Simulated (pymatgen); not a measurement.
# MnSeO₄ seen with X-rays and with neutrons

MnSeO₄ (space group Cmcm, No. 63), a = 5.560 Å, b = 8.377 Å and c = 6.780 Å (computed by DFT). The two patterns below are simulations from the same structure, for X-rays of 0.6887 Å and neutrons of 2.52 Å (without magnetic scattering). The axis d doesn’t depend on the wavelength, so lines of the same planes stand at the same place.

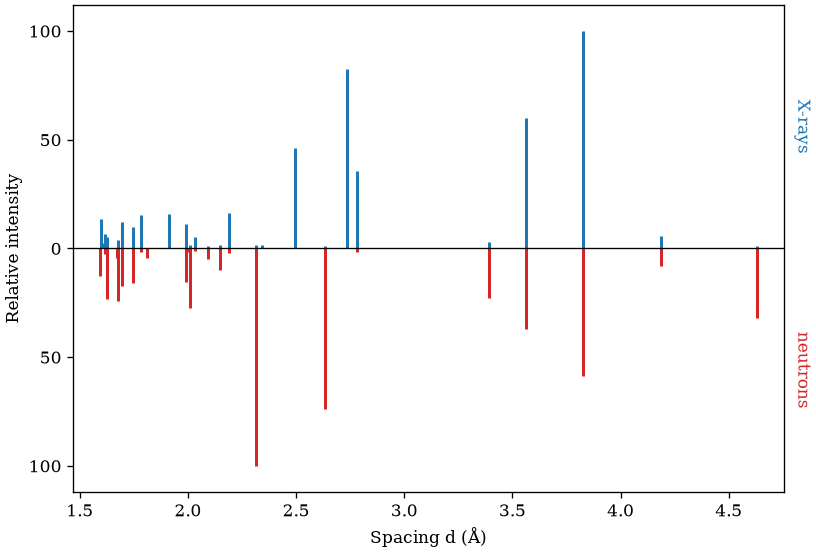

In the range that both cover, (111) (d = 3.825 Å) is the strongest line with X-rays and (220) (d = 2.316 Å) with neutrons. (220) goes from 2 % with X-rays to 100 % with neutrons. (111) goes from 100 % with X-rays to 59 % with neutrons. X-rays scatter from electrons, so Se with 34 of them outweighs O with 8, and the atoms' scattering falls off towards small d. Neutrons scatter from nuclei, without such a fall-off, and with scattering lengths that have nothing to do with the number of electrons: 8.0 fm for Se, −3.7 fm for Mn and 5.8 fm for O. The negative sign of Mn means a phase opposite to that of the other nuclei. The X-ray pattern was computed with B factors of 1.2 to 2.0 Å², the neutron pattern with the atoms at rest. Both patterns are scaled to their strongest line in the range shown; lines under about 1 % are missing. The structure is taken as given: this run doesn't tell whether it is the form that the compound takes at room conditions.

Run times and hardware (pymatgen, MnSeO4), all on 1 thread of Arm Neoverse V2, shared host:

| run | wall time |
| --- | --- |
| X-ray powder pattern | 1.5 s |
| neutron powder pattern | 1.3 s |
